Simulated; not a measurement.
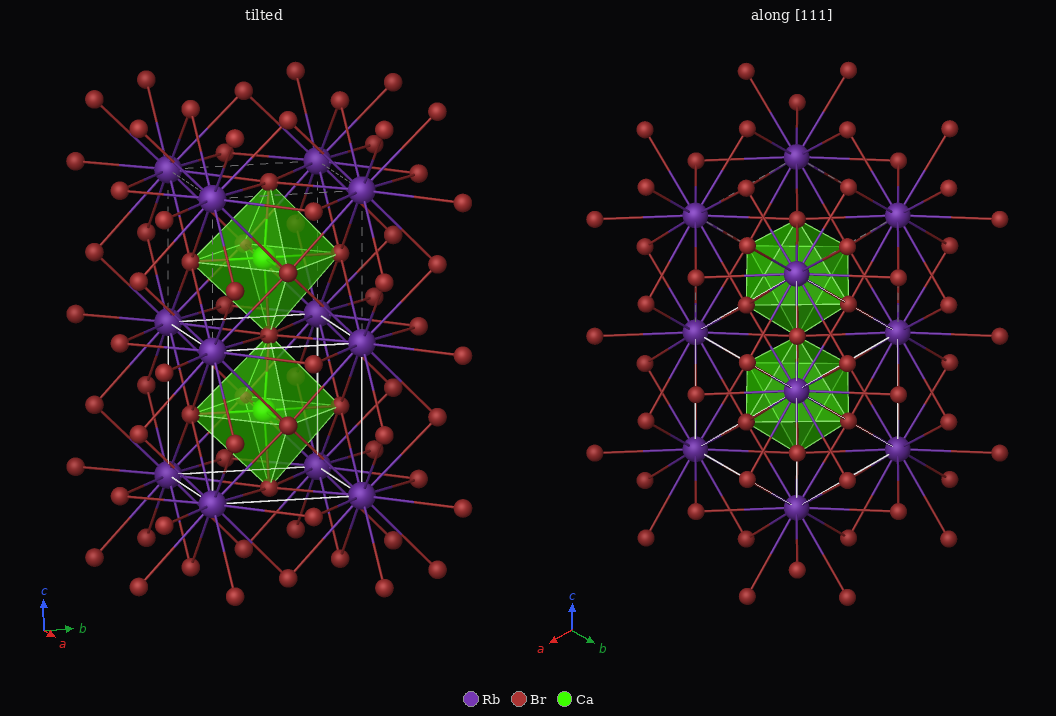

Polyhedral representation of a periodic structure, projected slightly off an axis and along [111]. A 1×1×2 array of cells is drawn; the unit cell has the solid edges. Some atoms of the next cells are drawn as well.

In words:

- Formula: RbCaBr3.
- Apart from translations it has no symmetry (space group P1).
- It is a distorted form of a primitive cubic structure, space group Pm-3m (No. 221) within 0.45 Å: cubic perovskite.
- The cell comprises 1 formula unit: 1 Rb, 1 Ca, 3 Br.
- The polyhedra are CaBr6 octahedra; they share corners.
- The coordination shell of Rb holds twelve Br in a distorted cuboctahedral arrangement. The neighbours of Br are four Rb and two Ca in a distorted octahedral arrangement. Ca sits among six Br in a distorted octahedral arrangement.
- The bonds build a three-dimensional framework.

Provenance: a structure listed in the Materials Project. Earlier steps of the study may have refined or changed the cell and positions. The program was used for an electronic-structure calculation on it.

Cost: the PBE single point behind this (5 atoms in its input) took 2.3 s of wall time on one thread (processor not recorded). Launch command: `dft run input.yaml --threads 1 --pin off --max-ram 1331MiB --backend cpu --events-out ev --progress --plain --runs-dir out`. The program was a development build.
